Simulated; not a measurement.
# BP (F-43m): V_B-H1, q = 0, part 2 of 2

Wanted: the geometry of V_B-H1 at charge 0 in BP (F-43m), and the states that it brings. We take a cell of 64 host atoms with 1 B taken out and 1 H put in.

Plane-wave PAW DFT, r2SCAN; relaxation and single points of a defect supercell.

So far: The structure; Relaxing the atoms, r2SCAN.

## Step 2: Relaxing the atoms, r2SCAN (continued)

Level of this step: plane-wave PAW DFT, r2SCAN; relaxation of all atoms of a defect supercell.

Relaxation path (22 of 36):

```
step  energy less that of the first step (eV)  largest force component (eV/Å)
   1                                   0.0000                          1.7307
   3                                  -2.1296                          0.4610
   4                                  -2.1430                          0.0250
   6                                  -2.1428                          0.0376
   8                                  -2.1433                          0.0029
   9                                  -2.1433                          0.0042
  11                                  -2.1434                          0.0234
  13                                  -2.1438                          0.0378
  14                                  -2.1447                          0.0680
  16                                  -2.1458                          0.0601
  18                                  -2.1485                          0.0293
  19                                  -2.1484                          0.0377
  21                                  -2.1484                          0.0389
  23                                  -2.1487                          0.0163
  24                                  -2.1487                          0.0248
  26                                  -2.1494                          0.0477
  28                                  -2.1522                          0.0941
  29                                  -2.1468                          0.2357
  31                                  -2.1625                          0.0477
  33                                  -2.1638                          0.0469
  34                                  -2.1641                          0.0305
  36                                  -2.1642                          0.0052
```

Relaxation steps 6, 12, 15, 19, 21, 25, 29 were tried and not accepted.

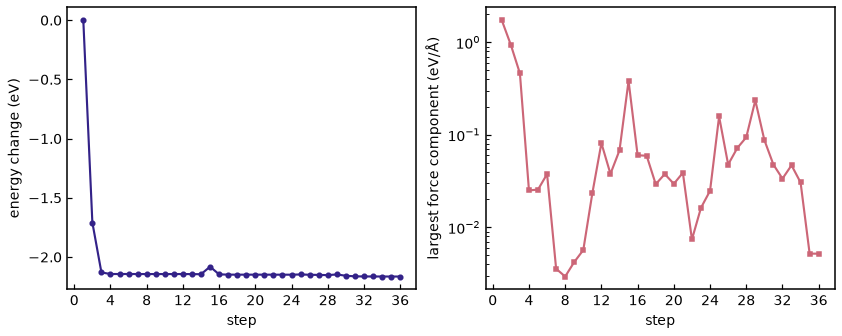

Energy and largest force along the relaxation.

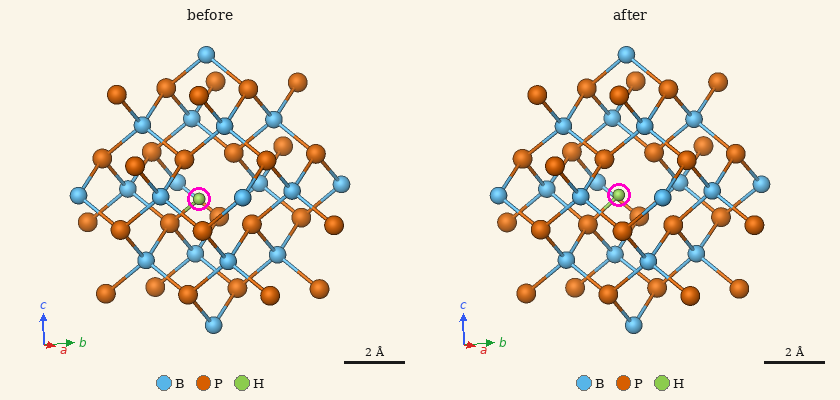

Before and after: the atoms that start within 5 Å of the centre. H64, which moves most, is ringed if it is among them.

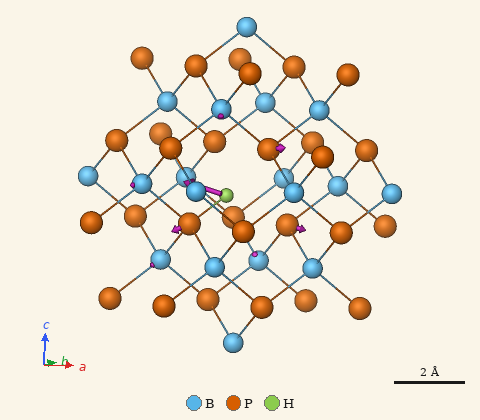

Displacements in the relaxation from the typed sites near the centre, exaggerated, the mean shift taken out; the longest in the cell stands for 0.47 Å.

The atoms that moved most (Å, from the sites as typed, ahead of the random displacement, the mean shift of all atoms taken out):

```
atom      dx      dy      dz  length
 H64  -0.452   0.100  -0.101   0.474
  P8  -0.089  -0.048   0.048   0.112
 P46   0.106   0.017   0.026   0.110
 P53   0.105  -0.025  -0.018   0.109
 B50  -0.012   0.035   0.039   0.054
 B42  -0.011  -0.038  -0.035   0.053
 B12  -0.039  -0.007   0.030   0.050
 B19  -0.039  -0.030   0.007   0.049
```

The largest force component ends at 0.0052 eV/Å, within the tolerance of 0.01 eV/Å. The energy fell by 2.16 eV, counted from the randomly displaced start.

The atoms nearest to the centre after the run:

```
atom  distance (Å)
 H64         0.811
 P31         1.981
 P46         2.050
 P53         2.052
  P8         2.070
 B42         3.154
 B50         3.157
 B34         3.194
 B58         3.216
 B59         3.217
 B57         3.218
 B27         3.225
 B51         3.227
 B44         3.228
 B28         3.228
```

Neighbours of the added atoms: H64: P8 1.46, P31 1.95, P53 2.60 Å.

## Step 3: Single point on the relaxed structure

The relaxed structure is kept and the sampling changed to a 2×2×2 shifted mesh. This run also reports how far each state near the gap is spread.

The sampling is now a 2×2×2 shifted mesh.

The input, q0.point/input.yaml:

```yaml
crystal:
  checkpoint: "../q0.relax_smeared.run"
  host: checkpoint
basis:
  ecutwfc: 500
  xc_grid: 2
hamiltonian:
  xc: r2scan
kpoints:
  mp_grid: { grid: [2, 2, 2], shift: [0.5, 0.5, 0.5] }
scf:
  occupations: { method: fermi_dirac, width: 0.01 }
  max_iter: 80
output:
  forces: true
  eigenvalues: true
  charged_corrections:
    epsilon: 9.3
    static_epsilon: 9.45
    defect_position: [0.5, 0.5, 0.5]
  eigenstates: { localisation: true }
  populations: true
  band_densities: [{ bands: [v1, v1] }, { bands: [c1, c1] }]
  write_density: true
  write_potential: true
  volumetric_format: npy
checkpoint:
  read: "../q0.relax_smeared.run"
  write: "../q0.point.run"
  compress: false
  write_wavefunctions: false
  write_every: 100000
```

The run is started by

```sh
dft run input.yaml --threads 4 --pin off --max-ram 7536MiB --backend cpu --events-out ev --progress --plain --runs-dir out
```

Numbers of over 12 decimals in the logs are rounded to 6 here.

Log:

```text
[...]
crystal.checkpoint: the structure is that of <dir>, a `relax` run, at its step 36: its result, under r2scan at a charge of 0 e; 64 atoms read, 0 with a starting moment; crystal.structure_sha256 for this input is
[...]
Crystal: 64 atoms, lattice volume = 746.836 Å³
Basis set: ecut = 500 eV, 18949 PW (Γ), exchange–correlation on 144×144×144 points (8 copies of the dense FFT grid, shifted against one another)
Bands: 191, of which v1, the nominal top of the filled ones, is band 127 counted from 1 (126 counted from 0)
Symmetry: 1 space group operations
[...]
k-points: 4 of 8 (time reversal used)
[...]
SCF iter   8: F=-29189.330658 eV  HF=-29189.330658 eV  |F-HF|=2.80e-9  |Δ(HF+E_count)|=   1.18e-7  Δρ=1.66e-6  dr2=1.88e-8  dr2_τ=1.28e-9  ethr=3.94e-11  ⟨swp⟩=14.0  Hψ=5907  notcnv=0
SCF 1 converged in 8 iterations: F = -29189.330658 eV  dr2 = 1.88e-8
[...]
SCF converged after 8 iterations
Free energy (F): -29189.330658 eV
[...]
Internal energy: -29189.330322 eV  (E = F + TS)
E sigma→0 (E₀):  -29189.330490 eV
Entropy (-TS):   -0.000335 eV (-0.005 meV/atom)
Fermi energy:    9.391220 eV
[...]
--- Forces (eV/Å), atoms counted from 1 ---
  atom   1  B      0.12845477    -0.02751702     0.02373707
  atom   2  B      0.17318856    -0.00932005     0.00579334
  [... 5 atoms left out ...]
  atom   8  P     -0.10140074     0.07452326    -0.07158593
  [... 22 atoms left out ...]
  atom  31  P     -0.01092200     0.38286921    -0.35853463
  [... 2 atoms left out ...]
  atom  34  B      0.22853144     0.01430306    -0.02008003
  [... 7 atoms left out ...]
  atom  42  B      0.28556038     0.04672362     0.07438560
  [... 3 atoms left out ...]
  atom  46  P     -0.43683240    -0.01299877    -0.25876031
  [... 3 atoms left out ...]
  atom  50  B      0.28324542    -0.08546317    -0.05607824
  [... 2 atoms left out ...]
  atom  53  P     -0.42872490     0.25623801     0.02841372
  [... 4 atoms left out ...]
  atom  58  B      0.15771375     0.05981603    -0.03597113
  atom  59  B      0.16125542     0.03350861    -0.06744235
  [... 4 atoms left out ...]
  atom  64  H      0.19082386    -0.27071342     0.27275589
  max |Σ_I F_I| component: 2.22e-3 eV/Å
--- Band table (eV) ---
[...]
[... further k-points left out ...]
--- Löwdin populations: 64 sites ---
  site symbol       q [e]
     0      B      3.6855
     1      B      3.6905
  [... 5 atoms left out ...]
     7      P      4.3457
  [... 22 atoms left out ...]
    30      P      4.5678
  [... 2 atoms left out ...]
    33      B      3.6882
  [... 7 atoms left out ...]
    41      B      3.6660
  [... 3 atoms left out ...]
    45      P      4.4794
  [... 3 atoms left out ...]
    49      B      3.6660
  [... 2 atoms left out ...]
    52      P      4.4778
  [... 4 atoms left out ...]
    57      B      3.6854
    58      B      3.6855
  [... 4 atoms left out ...]
    63      H      0.9885
  spilling = 0.008525 (of n_electrons = 254.000000)
--- Band densities, each state counted as filled ---
  window                                       electrons  max residual (eV)  cut levels
  bands: [v1, v1]                               2.000000             3.5e-9           0
  bands: [c1, c1]                               2.000000             1.5e-4           0
```

Run time: 69 s. Hardware: 4 threads of Arm Neoverse V2, shared host; peak memory 3.5 GiB; 4.4 min of CPU time.

Reading the cycles: dr2 is the Hartree energy of the density residual (eV), the measure of convergence; HF is the Harris–Foulkes estimate of the energy, which meets the free energy F at convergence.

Under r2SCAN at a 2×2×2 shifted mesh the largest force component on this structure is 0.44 eV/Å, so it isn't at rest in these settings.

From eigenstates.tsv, first k-point; energies on the run's zero. The participation number counts the atoms that a state is spread over, of 64; bands count from 0.

```
spin  band  energy (eV)  occupation  participation  largest share on  share
both   121        7.710        2.00           44.2                B1   0.06
both   122        7.918        2.00           54.9               B28   0.03
both   123        7.965        2.00           22.6               P53   0.09
both   124        8.379        2.00           51.6               P31   0.04
both   125        8.421        2.00           52.1               P53   0.03
both   126        9.338        1.99           15.2               P31   0.20
both   127        9.690        0.00           10.9               P53   0.20
both   128       11.066        0.00           60.9                B2   0.02
both   129       11.067        0.00           60.6                B3   0.02
both   130       11.129        0.00           59.9                P8   0.03
both   131       11.548        0.00           62.9               P48   0.02
```

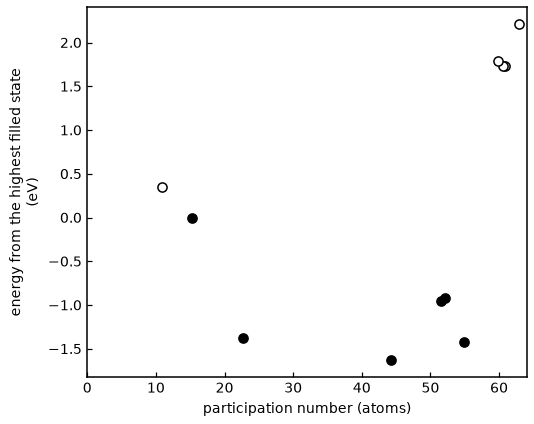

States next to the filling edge at the first k-point: energy against spread. Filled marks are occupied, open marks empty.

Under r2SCAN at the first k-point of a 2×2×2 shifted mesh, the highest filled state is spread over 15 of 64 atoms, and the lowest empty one, 0.35 eV above it, is spread over 11 of 64 atoms.

Valence electrons by atom (Löwdin), nearest atoms first, with the excess over far atoms of the same element, which can also hold differences between inequivalent host sites (the log counts sites from 0):

```
atom  distance from the centre (Å)  electrons  excess
 H64                          0.81      0.989       -
 P31                          1.98      4.568   0.330
 P46                          2.05      4.479   0.242
 P53                          2.05      4.478   0.241
  P8                          2.07      4.346   0.108
 B42                          3.15      3.666  -0.023
 B50                          3.16      3.666  -0.023
 B34                          3.19      3.688  -0.001
```

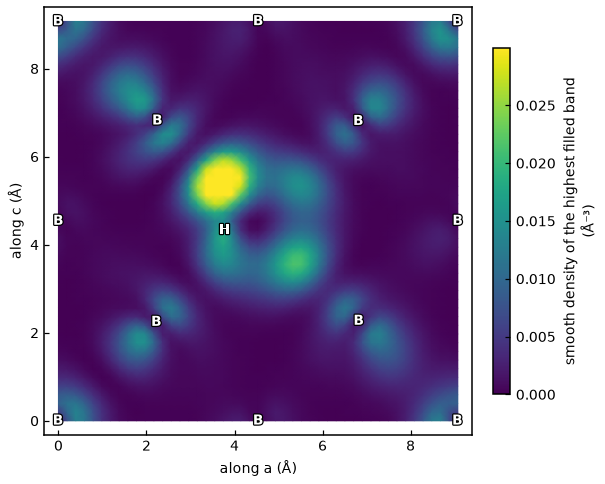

Smooth density of the highest filled band in the ac plane at fractional y = 0.500, through the centre, with atoms of B and H within 0.45 Å of it.

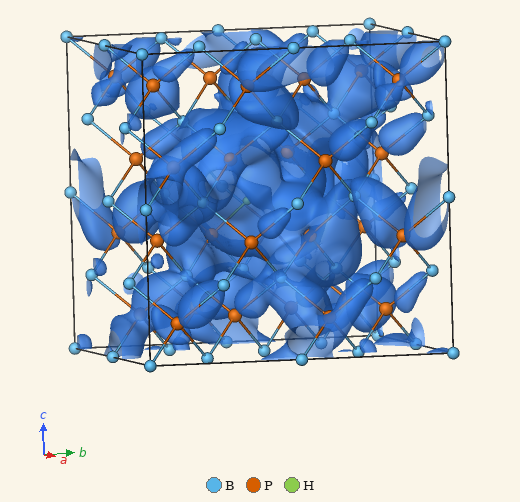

Surface of smooth density of the highest filled band = 0.0036 Å⁻³, which holds about 70 % of the integral of its size. Bonds to atoms that aren't drawn are left out.

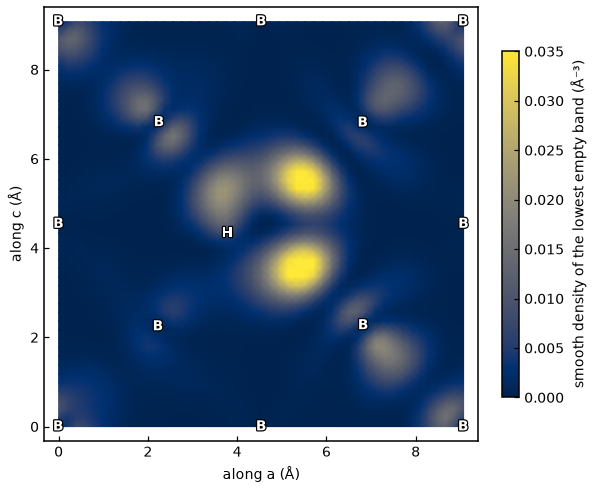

Smooth density of the lowest empty band in the ac plane at fractional y = 0.500, through the centre, with atoms of B and H within 0.45 Å of it.

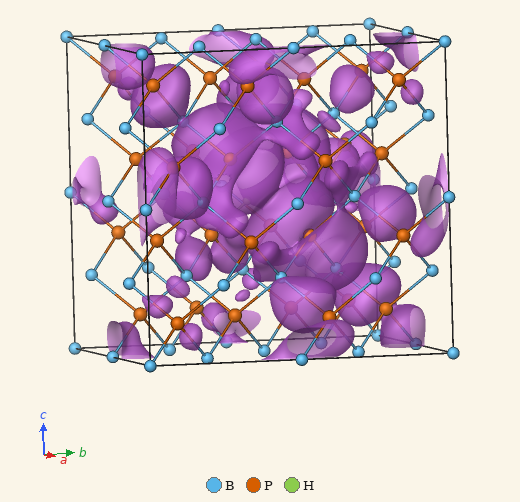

Surface of smooth density of the lowest empty band = 0.0043 Å⁻³, which holds about 70 % of the integral of its size. Bonds to atoms that aren't drawn are left out.

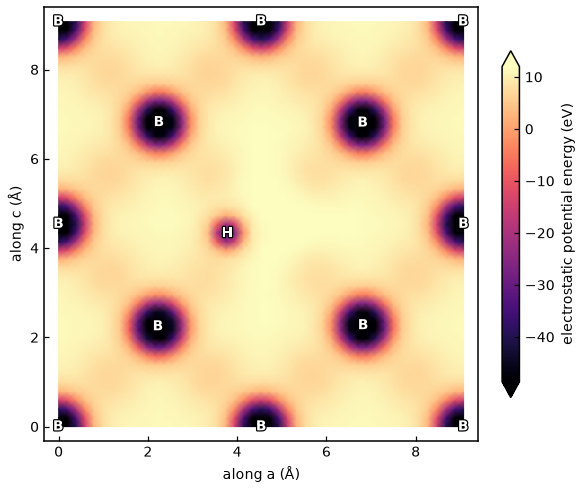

Electrostatic potential energy in the ac plane at fractional y = 0.500, through the centre, with atoms of B and H within 0.45 Å of it. With pseudopotentials it is smooth inside the atoms' cores, unlike the true potential.

From the caveats of place-levels on the r2SCAN run of this state at a 2×2×2 shifted mesh, each cut to its opening words:

- charge 0: its sublattices stand up to 0.0031 Å off the host's, which by the two runs' forces adds about +0.01 eV to its energy against the host's, and moves the band [...]
- charge 0: its displacements don't fall off away from the defect: farther atoms stand 0.012 Å off the host's places

## Step 4: Outcome

* charge: 0
* total moment: none, the run has no spin polarisation
* energy over the lowest state of this charge, uncorrected: 0.09 eV
* energy gained in the first finished relaxation of this state as set up: 2.16 eV, from the start as set up
* largest displacement from the places given at the start: 0.47 Å
* atoms nearest to the centre: H 0.81, P 1.98, P 2.05, P 2.05, P 2.07, B 3.15, B 3.16, B 3.19 Å
* highest filled state at the first k-point: spread over 15 of 64 atoms
* lowest empty state at the first k-point: 0.35 eV above it, spread over 11 of 64 atoms

At charge 0 the cell relaxes by 2.16 eV from its start (a figure that depends in part on that start) in its first finished relaxation; after the last one (r2SCAN) atoms stand up to 0.47 Å from the places given at the start; at the first k-point the highest filled state is spread over 15 of 64 atoms and the lowest empty one lies 0.35 eV above it. place-levels (r2SCAN) holds charge 0 at 2 μB (lowest) and 0 μB (0.09 eV over the lowest), and puts (0/−2) at 0.97 eV above the valence top, with a gap of 1.41 eV. Another run of this charge, with another spin or start, lies 0.09 eV lower under r2SCAN at a 2×2×2 shifted mesh, a margin that sampling or further relaxation can turn. The energy fell by 2.164 eV from the randomly displaced start; against the sites as typed, H64 ends farthest off, by 0.47 Å, once the mean shift is taken out. Limits: r2SCAN makes the gap too small and tends to spread out bound carriers; force components of up to 0.44 eV/Å remain in a run at the final settings.

[Logs are printed without paths, hosts, clocks, repeated set-up lines and the standing remarks that a program may print on its own settings, such as how far it seeks lower states.]

[Hosts, paths, dates, database ids (printed as entryN), source tags and the programs' standing remarks are cut or masked in the printed files.]

[A defect's name tells the site on which it was built; relaxed atoms can leave that site.]

[For some hosts the program warned that the k-mesh of the response run may be too coarse for force constants and the static dielectric constant; such warnings are not shown here.]
